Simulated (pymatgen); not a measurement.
# InF₃: X-ray powder diffraction

InF₃ (space group R3̄c, No. 167), with a = 5.410 Å and c = 14.377 Å. The X-ray powder pattern was calculated from the crystal structure from 0° to 20° for Ag Kα radiation (0.5609 Å) (kinematic theory, neutral, spherical atoms, B factors of 0.5 to 1.1 Å²). Lines under 0.5 % of the strongest are left out.

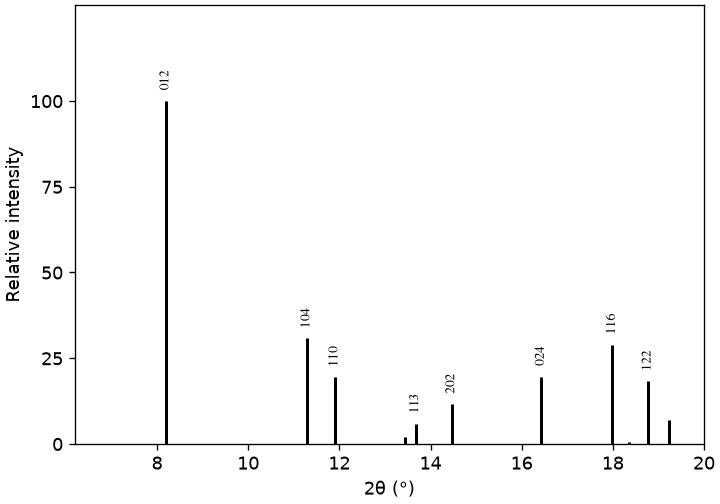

(012) dominates at 2θ = 8.19° (d = 3.925 Å). The next strongest, (104) at 11.29°, reaches 31 % of it.

Measured cost: 1.2 s on 1 thread of Arm Neoverse V2, shared host (pymatgen, X-ray powder pattern, InF3).
